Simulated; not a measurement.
# Si on Mo (100), part 2 of 4

Aim: for Mo, prepare the clean (100) slab, then find where and how strongly Si adsorbs.

DFT RPBE, scalar-relativistic, plane waves, PAW. The steps go on from the part before.

### Step 4. Start: Si, top (Mo)

Contents of input.yaml:

```yaml
crystal:
  lattice:
    - [3.1747030192, 0.0, 0.0]
    - [0.0, 3.1747030192, 0.0]
    - [0.0, 0.0, 25.3494060383]
  atoms:
    - { symbol: Mo, position: [0.5, 0.5, 0.3353135765] }
    - { symbol: Mo, position: [0.0, 0.0, 0.3979324602] }
    - { symbol: Mo, position: [0.5, 0.5, 0.4589107963] }
    - { symbol: Mo, position: [0.0, 0.0, 0.5241558338] }
    - { symbol: Mo, position: [0.5, 0.5, 0.5791056643] }
    - { symbol: Si, position: [0.5, 0.5, 0.6840390894] }
basis:
  ecutwfc: 420
kpoints:
  mp_grid: { grid: [9, 9, 1] }
hamiltonian:
  xc: rpbe
scf:
  occupations: { method: gaussian, width: 0.1 }
output:
  forces: true
  eigenvalues: true
  write_density: true
  write_potential: true
  elf: true
  volumetric_format: npy
relax:
  adjacent_minimum: "off"
  f_tol: 0.03
  max_steps: 70
  constraints: [{ sites: [0, 1] }]
efield:
  axis: 3
  dipole_correction: true
```

Command:

```sh
> dft run input.yaml --threads 1 --pin off --max-ram 2560MiB --backend cpu --events-out ev --progress --plain --runs-dir out
```

The log of the run:

```text
Warning: RAYON_NUM_THREADS=1 ignored (pool sized by the plan → 1); use --threads N
Engine: dft, aarch64-unknown-linux-gnu
Pseudopotentials: kind: paw
Pseudopotential: Mo, paw, valence charge 14, recommended cutoff 420 eV (normal), Mo.paw
Pseudopotential: Si, paw, valence charge 4, recommended cutoff 420 eV (normal), Si.paw
Functional definition: RPBE
  parameter kappa = 0.804
  parameter beta = 0.06672455060314922
  exchange = rpbe_x(kappa = kappa, mu = beta*pi^2/3)
  correlation = pbe_c(beta = beta)
Crystal: 6 atoms, lattice volume = 255.490 Å³
Basis set: ecut = 420 eV, 5029 PW (Γ), exchange–correlation on 48×48×360 points (8 copies of the dense FFT grid, shifted against one another)
Bands: 45, of which v1, the nominal top of the filled ones, is band 37 counted from 1 (36 counted from 0)
Symmetry: 8 space group operations
Space group: P4mm (ITA 99), of the structure as read, at distance tolerance 6.3e-5 Å
k-points: 15 of 81
Non-local potential: Mo, projectors of the file, l = 0: 3, l = 1: 2, l = 2: 2, l = 3: 1
Non-local potential: Si, projectors of the file, l = 0: 2, l = 1: 2, l = 2: 2
PAW form: soft (Blöchl's): semilocal exchange-correlation on the pseudo side does not see the compensation charge
PAW frozen core: Mo, regenerated for the run's functional, and the local potential with it (the file was generated under x = pbe(κ = 0.804, μ = 0.2195149727645171), c = pbe(β = 0.06672455060314922))
PAW frozen core: Si, regenerated for the run's functional, and the local potential with it (the file was generated under x = pbe(κ = 0.804, μ = 0.2195149727645171), c = pbe(β = 0.06672455060314922))
PAW one-centre angular grid: Mo, 590 points (default); XC on 64 Gauss nodes
PAW one-centre angular grid: Si, 110 points (default); XC on 64 Gauss nodes
Initial density: superposition of atomic densities (neutral atoms: chi_scale 0, normalization atom), corrected by the library's trained network
Initial wavefunctions: pseudopotential atomic-orbital guess
Functional: x = rpbe, c = pbe(β = 0.06672455060314922)
SCF iter   1: F=—  HF=-25449.331026 eV  |F-HF|=—  |Δ(HF+E_count)|=         —  Δρ=7.54e-3  dr2=1.84e0  ethr=1.77e-3  p=-0.046 e·Å  D=-3.23e-2 V/Å  ΔV_dip=0.82 eV  dr2_dipole=8.56e-1  V_vac-E_F(+/−)=4.81/3.99 eV  ⟨swp⟩=8.5  Hψ=3202  notcnv=0
efield: sawtooth ramp at fractional position 0.9597 (placed from the atoms, in the widest stretch of the axis that holds none; the zero of the levels goes with the place), width 0.1000; the density the first Hamiltonian is built on has a dipole p = -0.046 e·Å; the dipole correction subtracts the counter field D = -3.23e-2 V/Å, which shifts the + side's vacuum level by +0.82 eV against the − side's; the planar-averaged density in the ramp window peaks in size at 1.7e-5 e/Å³
preconditioner: auto → LDOS  [metal: Δε(μ)=0.020 eV  Ē_g=3.756 eV  σ=0.100 eV  W_gap=0.11  n_scr=52 (ndim 8)  ℏωp=13.5 eV  f_vac=0.508  D(μ)=7.85/eV (n_scr^D=62)  β→1.0]
SCF iter   2: F=—  HF=-25449.278315 eV  |F-HF|=—  |Δ(HF+E_count)|=   5.27e-2  Δρ=3.37e-3  dr2=6.55e-2  ethr=1.77e-3  p=-0.060 e·Å  D=-4.24e-2 V/Å  ΔV_dip=1.07 eV  dr2_dipole=7.48e-4  V_vac-E_F(+/−)=4.89/3.81 eV  ⟨swp⟩=1.9  Hψ=845  notcnv=0  defer=11
SCF iter   3: F=—  HF=-25449.275604 eV  |F-HF|=—  |Δ(HF+E_count)|=   2.71e-3  Δρ=1.86e-3  dr2=2.40e-2  ethr=8.85e-5  p=-0.064 e·Å  D=-4.50e-2 V/Å  ΔV_dip=1.14 eV  dr2_dipole=5.17e-3  V_vac-E_F(+/−)=4.93/3.79 eV  ⟨swp⟩=2.0  Hψ=950  notcnv=0  defer=22
SCF iter   4: F=—  HF=-25449.274187 eV  |F-HF|=—  |Δ(HF+E_count)|=   1.42e-3  Δρ=4.77e-4  dr2=4.24e-3  ethr=3.24e-5  p=-0.065 e·Å  D=-4.61e-2 V/Å  ΔV_dip=1.17 eV  dr2_dipole=1.33e-3  V_vac-E_F(+/−)=4.94/3.77 eV  ⟨swp⟩=2.3  Hψ=840  notcnv=0  defer=22
SCF iter   5: F=—  HF=-25449.274064 eV  |F-HF|=—  |Δ(HF+E_count)|=   1.23e-4  Δρ=1.27e-4  dr2=2.58e-4  ethr=5.73e-6  p=-0.066 e·Å  D=-4.67e-2 V/Å  ΔV_dip=1.18 eV  dr2_dipole=3.80e-5  V_vac-E_F(+/−)=4.95/3.76 eV  ⟨swp⟩=1.7  Hψ=804  notcnv=0  defer=14
SCF iter   6: F=—  HF=-25449.274069 eV  |F-HF|=—  |Δ(HF+E_count)|=   5.39e-6  Δρ=4.83e-5  dr2=2.78e-5  ethr=3.49e-7  p=-0.067 e·Å  D=-4.72e-2 V/Å  ΔV_dip=1.20 eV  dr2_dipole=1.46e-6  V_vac-E_F(+/−)=4.95/3.76 eV  ⟨swp⟩=1.9  Hψ=866  notcnv=0  defer=14
SCF iter   7: F=-25449.274067 eV  HF=-25449.274072 eV  |F-HF|=4.22e-6  |Δ(HF+E_count)|=   2.31e-6  Δρ=1.56e-5  dr2=4.05e-6  ethr=3.04e-8  p=-0.067 e·Å  D=-4.74e-2 V/Å  ΔV_dip=1.20 eV  dr2_dipole=9.25e-7  V_vac-E_F(+/−)=4.96/3.75 eV  ⟨swp⟩=21.9  Hψ=6609  notcnv=0
SCF 1 converged in 7 iterations: F = -25449.274067 eV  dr2 = 4.05e-6
  Residual-converged pass: ⟨swp⟩=1.0  Hψ=735  notcnv=0  max |occ|·‖R‖ = 7.0e-9 eV (tolerance 1.0e-8 eV)  dr2=4.05e-6  dr2_onsite=1.94e-8  max |Δocc| = 6.0e-10
relax step   1: F+E_penalty+E_count = -25449.27406746 eV  Δ(F+E_penalty+E_count) = +0.000e0 eV  max|allowed force component| = 1.658e0 eV/Å  Δτ_max = 0.0000 Å  (7 SCF iters, dr2 threshold 2.25e-5 eV, accepted)
[... 12 lines left out ...]
relax step   2: F+E_penalty+E_count = -25449.41435871 eV  Δ(F+E_penalty+E_count) = -1.403e-1 eV  max|allowed force component| = 5.558e-1 eV/Å  Δτ_max = 0.1461 Å  (6 SCF iters, dr2 threshold 1.00e-4 eV, accepted)
[... 10 lines left out ...]
relax step   3: F+E_penalty+E_count = -25449.42945181 eV  Δ(F+E_penalty+E_count) = -1.509e-2 eV  max|allowed force component| = 2.327e-1 eV/Å  Δτ_max = 0.1072 Å  (6 SCF iters, dr2 threshold 1.93e-5 eV, accepted)
[... 9 lines left out ...]
relax step   4: F+E_penalty+E_count = -25449.43511947 eV  Δ(F+E_penalty+E_count) = -5.668e-3 eV  max|allowed force component| = 3.361e-2 eV/Å  Δτ_max = 0.0559 Å  (6 SCF iters, dr2 threshold 6.08e-6 eV, accepted)
[... 9 lines left out ...]
relax step   5: F+E_penalty+E_count = -25449.43523105 eV  Δ(F+E_penalty+E_count) = -1.116e-4 eV  max|allowed force component| = 1.110e-2 eV/Å  Δτ_max = 0.0060 Å  (6 SCF iters, accepted)
WARN: The input density's exchange-correlation potential varies sharply where the density is thin. Do not read a vacuum level from v_tot or v_xc, or from such a field of the output density. On a cell that repeats whose density bears no net charge and no dipole along the vacuum's axis use v_es (v_loc + v_h of the components); under efield.dipole_correction with no amplitude use v_es + v_field, which holds any external_charges[].barrier, or the levels of the report's work_function block, which leave it out; under a non-zero efield.amplitude the vacuum is tilted and has no level; on a cell that repeats and bears such a dipole with no correction it is tilted too, and efield.dipole_correction with no amplitude gives each side of its ramp a level where efield: is served; in a cell that repeats whose density bears a net charge (total_charge, or a fill off its count) it is curved and has none; of a slab under crystal.periodic whose density bears no net charge use v_es, which has a level on each side, short of where the two are joined; of another it falls or rises all the way out and has none; of a slab beside external_charges read slab_vacuum_level instead, which it has where they leave it neutral. The grid or the basis barely resolves most such structure, and the values can differ between equally converged runs; as a rule a tighter scf.convergence.dr2_threshold does not remove it. Where the density itself ripples (under the LDA too) a higher basis.ecutwfc lessens it. The files hold the spikes' plane waves up to the density's cutoff. Files: v_tot and the like, and their columns of v_z.tsv (output.write_potential); v_xc and the like, and their columns of v_comp_z.tsv (output.write_potential_components); where files of the output density stand in their place, no point of their own thin density is over the threshold below, and this is of outcome.potential() and, of a run that writes arrays (npy), the arrays of these names. Measured: with its Gaussian average of σ = 0.25 Å subtracted twice, the exchange-correlation potential is over 0.1 eV at 2 of the grid points where the equally averaged density (valence and model cores) is under 1e-3 e/Å³, and 0.115 eV at the most among them, at an averaged density of 1.2e-7 e/Å³. See output.write_potential in the manual, Limitations
SCF converged after 6 iterations
Free energy (F): -25449.435231 eV
Harris-Foulkes:  -25449.435231 eV  (|F-HF|=3.35e-9)
Internal energy: -25449.399180 eV  (E = F + TS)
E sigma→0 (E₀):  -25449.417206 eV
Entropy (-TS):   -0.036051 eV (-6.008 meV/atom)
Fermi energy:    4.273952 eV
Dipole field:    D = -0.049969 V/Å  (p = -0.070553 e·Å, saw-weighted, corrected)
Work function:   Φ+ = 5.0163 eV   Φ− = 3.7496 eV
Levels:          The Fermi level and band energies are counted from a zero that moves with the ramp; work functions are not
--- Per-component energies (eV) ---
  E_band       = -1426.465518
  E_kinetic    = 2228.860811
  E_local      = -94215.224683  (includes V_loc(G=0)·N_el)
  E_nonlocal   = 737.023093
  E_hartree    = 45861.785880
  E_xc         = -965.290394
  E_vxc        = -1179.746471  (∫ρ·V_xc dr)
  E_paw        = -16555.227891  (= ΣΔE_a)
  E_vpaw       = -717.370469  (= ΣTr[D̂ρ^β])
  E_aug_tail   = 0.000248  (compensation charges beyond the density's cutoff)
  E_efield     = 0.001763  (sawtooth field / dipole correction)
  E_vefield    = -3.579322  (∫n·V_field dr)
  E_ewald      = 37459.151390
  E_core_change = -0.479396  (= ΣΔE_core)
  E_smearing   = -0.036051  (= −TS)
  E_closure    = -0.000000  (closes the sum)
  Σ components = -25449.435231   (vs F -25449.435231, Δ=0.00e0)
--- Forces (eV/Å), atoms counted from 1 ---
  atom   1  Mo     0.00000000     0.00000000     1.21489113
  atom   2  Mo    -0.00000000     0.00000000    -1.21298816
  atom   3  Mo     0.00000000     0.00000000    -0.00363337
  atom   4  Mo     0.00000000     0.00000000     0.01045839
  atom   5  Mo    -0.00000000     0.00000000    -0.01110004
  atom   6  Si     0.00000000     0.00000000     0.00241215
  max |Σ_I F_I| component: 4.01e-5 eV/Å
--- Band table (eV; the first three rows and the last of 15) ---
  k-point 0: bands = ["-56.9251", "-56.7091", "-56.5360", "-56.5092", "-56.2127", "-31.1461", "-31.0775", "-31.0775", "-30.9558", "-30.7462", "-30.7462", "-30.7128", "-30.5480", "-30.5480", "-30.4579", "-30.3096", "-30.3096", "-30.1576", "-30.0398", "-30.0398", "-3.9359", "-2.0694", "-0.5348", "-0.4766", "-0.3309", "0.5384", "0.8180", "1.0863", "2.1430", "2.7132", "3.1064", "3.1064", "3.3291", "3.5213", "3.5213", "4.1088", "4.2140", "4.2169", "4.2169", "4.2367", "5.5254", "5.5326", "5.5743", "5.5743", "6.3305"]
[... 3 lines left out ...]
--- Relaxed structure (5 steps of the walk, 5 accepted, 0 SCFs on fresh bases) ---
  F+E_penalty+E_count = -25449.43523105 eV   max|allowed force component| = 1.110e-2 eV/Å
  atoms:
    - { symbol: Mo, position: [0.5, 0.5, 0.33531357650000004] }
    - { symbol: Mo, position: [0.0, 0.0, 0.39793246020000006] }
    - { symbol: Mo, position: [0.5, 0.5, 0.4591674443051594] }
    - { symbol: Mo, position: [5.213388578232593e-36, 0.0, 0.5236338757078256] }
    - { symbol: Mo, position: [0.5, 0.5, 0.5821224553385309] }
    - { symbol: Si, position: [0.5, 0.5, 0.6782876466845433] }
```

Run time: 2.8 min. Hardware: 1 thread of Arm Neoverse N1, shared host; peak memory 0.47 GiB.

Step by step:

| step | E - E(step 1) (eV/cell) | largest force component (eV/Å) |
| --- | --- | --- |
| 1 | 0.0000 | 1.6582 |
| 2 | -0.1403 | 0.5558 |
| 3 | -0.1554 | 0.2327 |
| 4 | -0.1611 | 0.0336 |
| 5 | -0.1612 | 0.0111 |

Step 1 is the start.

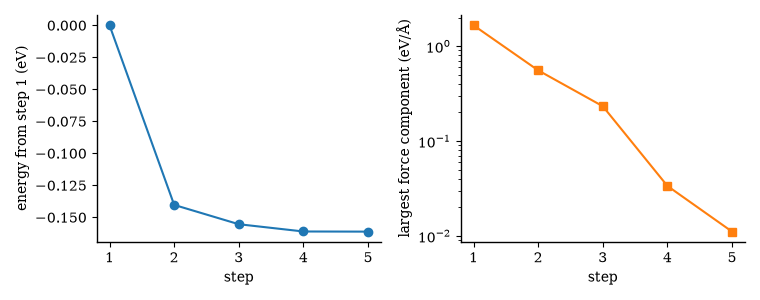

Energy and largest force along the relaxation.

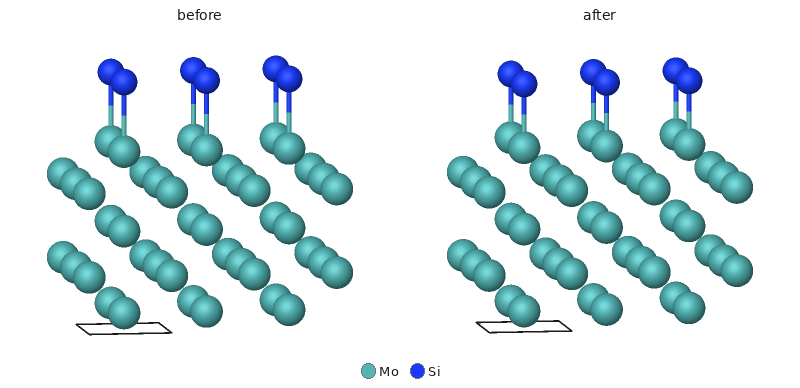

The structure before (left) and after (right) the relaxation, drawn at the same scale.

This gives work function 5.02 eV (top face), 3.75 eV (bottom face); dipole along +c -0.071 e·Å per cell.

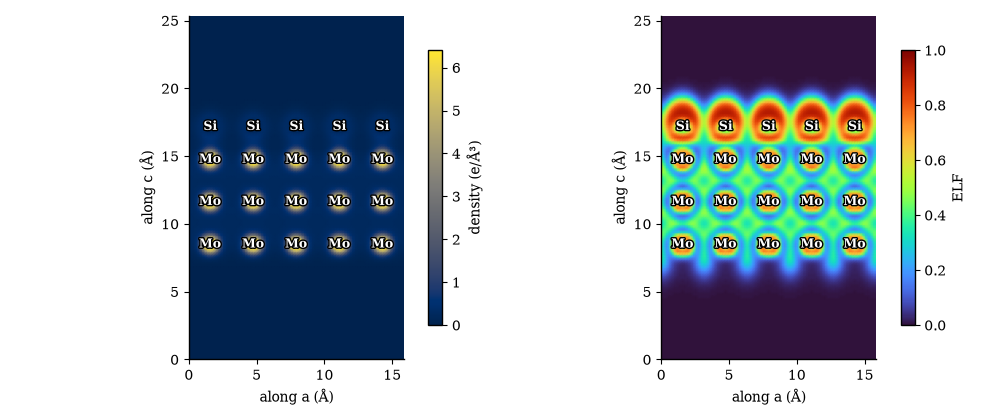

Density (left) and ELF (right) in a lattice plane of the grid's cell (edges 3.17 and 25.35 Å, at 0.500 of the third edge), which holds Mo and Si. Only atoms in the plane are labelled. Both are smooth fields of the valence electrons: close to the nuclei they are not physical.

Outside the cores ELF peaks at 0.92 beside Si, off the lines to its neighbours, 1.0 Å from Si; 0.83 on the Si–Mo line, 0.8 Å from Si; 0.51 between the atoms, 1.7 Å from Mo.

[end of part 2 of 4]
